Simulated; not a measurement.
Run report: GdCoSi, single-point calculation (part 1 of 2)

The run: single-point calculation of GdCoSi (12 atoms in the cell). Method and program: DFT PBE, scalar-relativistic, plane waves, PAW, spin-polarised.

The structure derives from a Materials Project entry. It belongs to a series of runs on one base structure; here: all 4 sites taken by Gd. Figures and captions count atoms from 1; the log counts them from 0 in places.

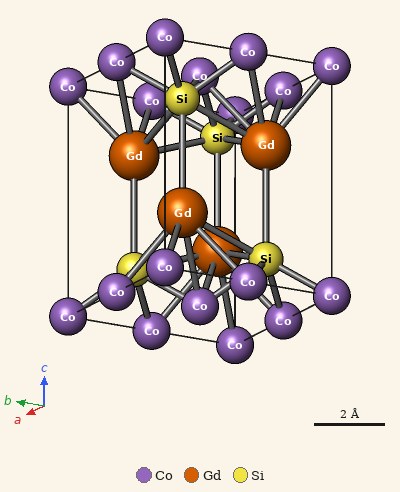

The input geometry (ball-and-stick view of the cell of the calculation, seen at an oblique angle). An atom can appear more than once, as a periodic image.

Input file
```yaml
crystal:
  lattice:
    - [-3.9261593717, 3.9261593717, 0.0]
    - [3.9261593717, 3.9261593717, 0.0]
    - [0.0, 0.0, -6.924483225]
  atoms:
    - { symbol: Co, position: [0.5, 0.5, 0.0] }
    - { symbol: Co, position: [0.0, 0.0, 0.0] }
    - { symbol: Co, position: [0.0, 0.5, 0.0] }
    - { symbol: Co, position: [0.5, 0.0, 0.0] }
    - { symbol: Gd, position: [0.25, 0.25, 0.6773370253], spin: 7.75 }
    - { symbol: Gd, position: [0.75, 0.75, 0.6773370253], spin: 7.75 }
    - { symbol: Gd, position: [0.25, 0.75, 0.3226629747], spin: 7.75 }
    - { symbol: Gd, position: [0.75, 0.25, 0.3226629747], spin: 7.75 }
    - { symbol: Si, position: [0.75, 0.75, 0.1817780997] }
    - { symbol: Si, position: [0.25, 0.25, 0.1817780997] }
    - { symbol: Si, position: [0.75, 0.25, 0.8182219003] }
    - { symbol: Si, position: [0.25, 0.75, 0.8182219003] }
basis:
  ecutwfc: 420
kpoints:
  mp_grid: { grid: [4, 4, 4] }
hamiltonian:
  xc: pbe
scf:
  occupations: { method: gaussian, width: 0.05 }
  lower_state_search: "off"
output:
  forces: true
  stress: true
  eigenvalues: true
  populations: true
  hubbard: { sites: [{ species: Gd, l: f }] }
magnetization:
  spin_polarized: true
```

Command:
```bash
dft run input.yaml --threads 8 --pin off --max-ram 14336MiB --backend cpu --events-out ev --progress --plain --runs-dir out
```

The program's output
```
Gd: projections on atomic orbitals take those of the free atom [Kr 4d10] 4f7 5s2 5p6 5d1 6s2, of charge +0.00 (hamiltonian.pseudopotentials.projection_atoms); the dataset's partial waves leave at most 2.5e-4 of an orbital's norm unspanned inside its sphere
Engine: dft, aarch64-unknown-linux-gnu
Pseudopotentials: kind: paw
Pseudopotential: Co, paw, valence charge 17, recommended cutoff 420 eV (normal), Co.paw
Pseudopotential: Gd, paw, valence charge 18, recommended cutoff 420 eV (normal), Gd.paw
Pseudopotential: Si, paw, valence charge 4, recommended cutoff 420 eV (normal), Si.paw
Functional definition: PBE
  parameter kappa = 0.804
  parameter beta = 0.06672455060314922
  exchange = pbe_x(kappa = kappa, mu = beta*pi^2/3)
  correlation = pbe_c(beta = beta)
Crystal: 12 atoms, lattice volume = 213.478 Å³
Basis set: ecut = 420 eV, 4195 PW (Γ), exchange–correlation on 80×80×96 points (8 copies of the dense FFT grid, shifted against one another)
Bands: 113, of which v1, the nominal top of the filled ones, is band 78 counted from 1 (77 counted from 0)
Symmetry: 32 space group operations
Space group: P4/nmm (ITA 129), of the structure as read, at distance tolerance 6.0e-5 Å
Magnetic group: BNS 129.411 (UNI 1071), of the structure as read, at distance tolerance 6.0e-5 Å
k-points: 18 of 64
Non-local potential: Co, projectors of the file, l = 0: 3, l = 1: 2, l = 2: 3, l = 3: 1
Non-local potential: Gd, projectors of the file, l = 0: 3, l = 1: 2, l = 2: 2, l = 3: 3
Non-local potential: Si, projectors of the file, l = 0: 2, l = 1: 2, l = 2: 2
PAW form: soft (Blöchl's): semilocal exchange-correlation on the pseudo side does not see the compensation charge
PAW one-centre angular grid: Co, 590 points (default); XC on 64 Gauss nodes
PAW one-centre angular grid: Gd, 590 points (default); XC on 64 Gauss nodes
PAW one-centre angular grid: Si, 110 points (default); XC on 64 Gauss nodes
Initial density: superposition of atomic densities (chi_scale 0.1, normalization cell, long waves kept (reshape's long-wave potential 0.08 eV rms))
Starting moments: Σ|m| = 31 μB on 4 of 12 sites
Initial wavefunctions: pseudopotential atomic-orbital guess
Functional: x = pbe(κ = 0.804, μ = 0.2195149727645171), c = pbe(β = 0.06672455060314922)
SCF iter   1: F=—  HF=-60378.941373 eV  |F-HF|=—  |Δ(HF+E_count)|=         —  Δρ=2.21e-1 (↑1.91e-1 ↓2.21e-1)  dr2=5.51e1  dr2_m=6.62e1  M=30.280 μB ∫|m|=31.631 μB  β_m=1.00  ethr=3.10e-3  ⟨swp⟩=5.9  Hψ=15269  notcnv=0  defer=29
preconditioner: auto → Kerker (q_TF=auto, 2.589 Å⁻¹)  [metal: Δε(μ)=0.008 eV  Ē_g=8.772 eV  σ=0.050 eV  W_gap=0.08  n_scr=64 (ndim 8)  ℏωp=27.4 eV  f_vac=0.000  D(μ)=8.97/eV (n_scr^D=82)]
spin=Collinear: Kerker preconditioning applied to the charge; magnetization (m = ρ↑ − ρ↓) channel mixes plain (no charge-response kernel on spin).
SCF iter   2: F=—  HF=-60367.500614 eV  |F-HF|=—  |Δ(HF+E_count)|=    1.14e1  Δρ=9.28e-2 (↑9.28e-2 ↓8.75e-2)  dr2=6.57e1  dr2_m=8.08e-1  M=28.897 μB ∫|m|=29.527 μB  β_m=0.30  ethr=3.10e-3  ⟨swp⟩=3.1  Hψ=9517  notcnv=0  defer=526
SCF iter   3: F=—  HF=-60375.947384 eV  |F-HF|=—  |Δ(HF+E_count)|=    8.45e0  Δρ=2.43e-2 (↑1.84e-2 ↓2.43e-2)  dr2=1.95e0  dr2_m=1.74e-1  M=28.911 μB ∫|m|=29.900 μB  β_m=0.30  ethr=3.10e-3  ⟨swp⟩=3.0  Hψ=8013  notcnv=0  defer=515
SCF iter   4: F=—  HF=-60380.997881 eV  |F-HF|=—  |Δ(HF+E_count)|=    5.05e0  Δρ=2.15e-2 (↑1.75e-2 ↓2.15e-2)  dr2=3.81e0  dr2_m=1.54e-1  M=28.648 μB ∫|m|=29.726 μB  β_m=1.00  ethr=1.25e-3  ⟨swp⟩=2.6  Hψ=7036  notcnv=0  defer=513
SCF iter   5: F=—  HF=-60382.861144 eV  |F-HF|=—  |Δ(HF+E_count)|=    1.86e0  Δρ=1.20e-2 (↑1.20e-2 ↓1.16e-2)  dr2=1.12e0  dr2_m=1.22e-3  M=28.663 μB ∫|m|=29.632 μB  β_m=0.30  ethr=1.25e-3  ⟨swp⟩=2.8  Hψ=5740  notcnv=0  defer=513
SCF iter   6: F=—  HF=-60384.147704 eV  |F-HF|=—  |Δ(HF+E_count)|=    1.29e0  Δρ=2.44e-3 (↑2.44e-3 ↓2.43e-3)  dr2=2.40e-2  dr2_m=6.11e-3  M=28.852 μB ∫|m|=29.647 μB  β_m=1.00  ethr=7.18e-4  ⟨swp⟩=2.1  Hψ=5855  notcnv=0  defer=506
SCF iter   7: F=—  HF=-60384.863477 eV  |F-HF|=—  |Δ(HF+E_count)|=   7.16e-1  Δρ=5.07e-3 (↑4.51e-3 ↓5.07e-3)  dr2=1.76e-1  dr2_m=8.29e-4  M=28.941 μB ∫|m|=29.703 μB  β_m=1.00  ethr=1.54e-5  ⟨swp⟩=2.6  Hψ=7396  notcnv=0  defer=504
SCF iter   8: F=—  HF=-60385.200135 eV  |F-HF|=—  |Δ(HF+E_count)|=   3.37e-1  Δρ=3.80e-3 (↑3.80e-3 ↓3.48e-3)  dr2=1.13e-1  dr2_m=5.95e-4  M=28.966 μB ∫|m|=29.752 μB  β_m=1.00  ethr=1.54e-5  ⟨swp⟩=2.0  Hψ=6291  notcnv=0  defer=504
SCF iter   9: F=—  HF=-60385.350206 eV  |F-HF|=—  |Δ(HF+E_count)|=   1.50e-1  Δρ=2.70e-3 (↑2.70e-3 ↓2.51e-3)  dr2=6.23e-2  dr2_m=3.46e-4  M=28.980 μB ∫|m|=29.780 μB  β_m=1.00  ethr=1.54e-5  ⟨swp⟩=2.3  Hψ=5706  notcnv=0  defer=504
SCF iter  10: F=—  HF=-60385.426253 eV  |F-HF|=—  |Δ(HF+E_count)|=   7.60e-2  Δρ=2.91e-3 (↑2.91e-3 ↓2.81e-3)  dr2=7.24e-2  dr2_m=1.01e-4  M=28.986 μB ∫|m|=29.793 μB  β_m=1.00  ethr=1.54e-5  ⟨swp⟩=1.5  Hψ=4292  notcnv=0  defer=504
SCF iter  11: F=—  HF=-60385.463429 eV  |F-HF|=—  |Δ(HF+E_count)|=   3.72e-2  Δρ=1.66e-3 (↑1.66e-3 ↓1.64e-3)  dr2=2.72e-2  dr2_m=5.89e-5  M=28.988 μB ∫|m|=29.794 μB  β_m=0.30  ethr=1.54e-5  ⟨swp⟩=1.0  Hψ=3564  notcnv=0  defer=504
Mixer restart at iter 11: flushing history
spin-set hold released at iteration 11 (site moments contracting): the magnetisation degrees of freedom join the quasi-Newton model from the next iteration; the mixer history was flushed
SCF iter  12: F=—  HF=-60385.482747 eV  |F-HF|=—  |Δ(HF+E_count)|=   1.93e-2  Δρ=1.22e-3 (↑9.26e-4 ↓1.22e-3)  dr2=6.14e-3  dr2_m=1.60e-4  M=28.989 μB ∫|m|=29.808 μB  β_m=0.53  ethr=1.54e-5  ⟨swp⟩=2.0  Hψ=5072  notcnv=0  defer=504
SCF iter  13: F=—  HF=-60385.506557 eV  |F-HF|=—  |Δ(HF+E_count)|=   2.38e-2  Δρ=4.25e-3 (↑4.25e-3 ↓4.10e-3)  dr2=1.31e-1  dr2_m=5.67e-5  M=28.992 μB ∫|m|=29.818 μB  β_m=0.53  ethr=3.94e-6  ⟨swp⟩=2.0  Hψ=7604  notcnv=0  defer=509
SCF iter  14: F=—  HF=-60385.502199 eV  |F-HF|=—  |Δ(HF+E_count)|=   4.36e-3  Δρ=5.19e-4 (↑4.81e-4 ↓5.19e-4)  dr2=1.39e-3  dr2_m=2.73e-6  M=28.991 μB ∫|m|=29.820 μB  β_m=0.50  ethr=3.94e-6  ⟨swp⟩=2.0  Hψ=7165  notcnv=0  defer=509
SCF iter  15: F=—  HF=-60385.501974 eV  |F-HF|=—  |Δ(HF+E_count)|=   2.25e-4  Δρ=2.92e-4 (↑2.33e-4 ↓2.92e-4)  dr2=5.29e-4  dr2_m=3.42e-6  M=28.994 μB ∫|m|=29.825 μB  β_m=0.63  ethr=8.93e-7  ⟨swp⟩=2.2  Hψ=5094  notcnv=0  defer=509
SCF iter  16: F=—  HF=-60385.501905 eV  |F-HF|=—  |Δ(HF+E_count)|=   6.85e-5  Δρ=5.96e-5 (↑4.95e-5 ↓5.96e-5)  dr2=5.62e-5  dr2_m=7.60e-7  M=28.993 μB ∫|m|=29.823 μB  β_m=0.81  ethr=3.39e-7  ⟨swp⟩=2.4  Hψ=5063  notcnv=0  defer=509
SCF iter  17: F=—  HF=-60385.501868 eV  |F-HF|=—  |Δ(HF+E_count)|=   3.74e-5  Δρ=1.25e-4 (↑1.08e-4 ↓1.25e-4)  dr2=1.28e-4  dr2_m=5.30e-7  M=28.993 μB ∫|m|=29.821 μB  β_m=0.81  ethr=3.60e-8  ⟨swp⟩=2.6  Hψ=5701  notcnv=0  defer=509
SCF iter  18: F=—  HF=-60385.501863 eV  |F-HF|=—  |Δ(HF+E_count)|=   5.32e-6  Δρ=2.80e-5 (↑2.80e-5 ↓2.79e-5)  dr2=7.60e-6  dr2_m=1.97e-8  M=28.991 μB ∫|m|=29.819 μB  β_m=0.67  ethr=3.60e-8  ⟨swp⟩=2.0  Hψ=4164  notcnv=0  defer=509
SCF iter  19: F=—  HF=-60385.501862 eV  |F-HF|=—  |Δ(HF+E_count)|=   3.12e-7  Δρ=1.03e-5 (↑7.95e-6 ↓1.03e-5)  dr2=4.61e-7  dr2_m=2.73e-8  M=28.991 μB ∫|m|=29.819 μB  β_m=0.83  ethr=4.87e-9  ⟨swp⟩=2.0  Hψ=4345  notcnv=0  defer=509
iter 20 met the thresholds in force, and the SCF goes on: an eigenvalue changes by 0.51 meV, over its tolerance of 0.50 meV (output.eigenvalues, Limitations)
SCF iter  20: F=-60385.501862 eV  HF=-60385.501862 eV  |F-HF|=8.48e-9  |Δ(HF+E_count)|=   1.18e-7  Δρ=2.65e-6 (↑1.83e-6 ↓2.65e-6)  dr2=3.14e-8  dr2_m=3.25e-9  M=28.991 μB ∫|m|=29.819 μB  β_m=0.90  ethr=6.41e-11  ⟨swp⟩=10.8  Hψ=20079  notcnv=0
SCF iter  21: F=-60385.501862 eV  HF=-60385.501862 eV  |F-HF|=1.60e-7  |Δ(HF+E_count)|=   3.09e-8  Δρ=5.06e-6 (↑4.49e-6 ↓5.06e-6)  dr2=1.71e-7  dr2_m=5.77e-10  M=28.991 μB ∫|m|=29.819 μB  β_m=0.83  ethr=2.02e-11  ⟨swp⟩=2.2  Hψ=5633  notcnv=0  recentre
SCF iter  22: F=-60385.501862 eV  HF=-60385.501862 eV  |F-HF|=9.17e-10  |Δ(HF+E_count)|=   6.55e-9  Δρ=5.91e-7 (↑5.39e-7 ↓5.91e-7)  dr2=1.34e-9  dr2_m=1.46e-10  M=28.991 μB ∫|m|=29.819 μB  ethr=2.02e-11  ⟨swp⟩=2.6  Hψ=10489  notcnv=0
SCF 1 converged in 22 iterations: F = -60385.501862 eV  dr2 = 1.34e-9
  greatest PAW one-centre occupation: 1.000 electrons in one spin orbital (limit 2), on the Co atom at site 3 (counted from 0), in its partial waves of l = 0
```

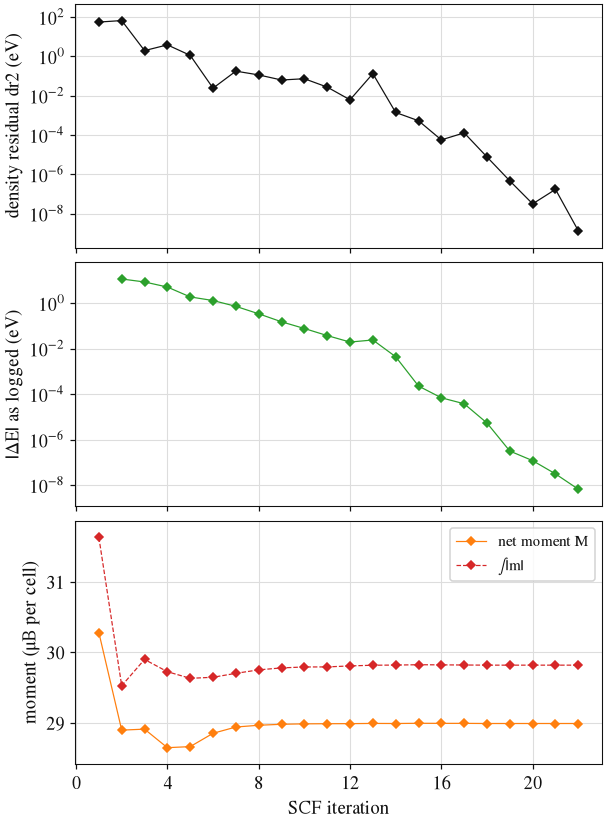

Convergence of the self-consistent field: density residual dr2, size of the energy change and magnetic moment against the SCF iteration. The residual falls unevenly and jumps up by a factor of two or more 4 times on the way down. The net moment goes from 30.3 to 29.0 μB per cell.

```
SCF converged after 22 iterations
an eigenvalue changed by more than its tolerance at an iteration that met the thresholds in force, so the SCF went on 1 time: the last check found none over its tolerance
Magnetization: 28.9909 μB (92.4954 up, 63.5046 down)
Absolute magnetization: 29.8197 μB (∫|ρ↑−ρ↓|, with the PAW one-centre terms)
Spin contamination: 0.1960 ħ² per cell (⟨S²⟩ above its minimum at these occupations)
Per-site moments (μB) at R_I (Å): [(-0.07128339850018753, 0.9619351755415667), (-0.07128339850018708, 0.9619351755415666), (-0.07128339850018738, 0.9619351755415667), (-0.07128339850018736, 0.9619351755415667), (7.034323225615137, 1.2138348649472983), (7.034323225615138, 1.2138348649472983), (7.034323225615134, 1.2138348649472983), (7.034323225615136, 1.2138348649472983), (-0.018942959915829095, 0.9619351755415666), (-0.018942959915829293, 0.9619351755415667), (-0.018942959915829297, 0.9619351755415666), (-0.018942959915829085, 0.9619351755415666)]
Free energy (F): -60385.501862 eV
Harris-Foulkes:  -60385.501862 eV  (|F-HF|=9.17e-10)
Internal energy: -60385.495981 eV  (E = F + TS)
E sigma→0 (E₀):  -60385.498922 eV
Entropy (-TS):   -0.005881 eV (-0.490 meV/atom)
Fermi energy:    14.058731 eV
--- Per-component energies (eV) ---
  E_band       = -1117.115367
  E_kinetic    = 3616.704657
  E_local      = -25296.853784  (includes V_loc(G=0)·N_el)
  E_nonlocal   = 3066.259134
  E_hartree    = 10956.286637
  E_xc         = -1803.007234
  E_vxc        = -2037.058680  (∫ρ·V_xc dr)
  E_paw        = -33906.955998  (= ΣΔE_a)
  E_vpaw       = -2378.734130  (= ΣTr[D̂ρ^β])
  E_aug_tail   = 0.000363  (compensation charges beyond the density's cutoff)
  E_ewald      = -17017.929756
  E_smearing   = -0.005881  (= −TS)
  E_closure    = -0.000000  (closes the sum)
  Σ components = -60385.501862   (vs F -60385.501862, Δ=0.00e0)
```

The PBE single point behind this (12 atoms in its input) needed 19 s on 8 threads of Arm Neoverse V2, with a peak memory of 1.7 GiB. The host was shared with other jobs. The program was a development build.
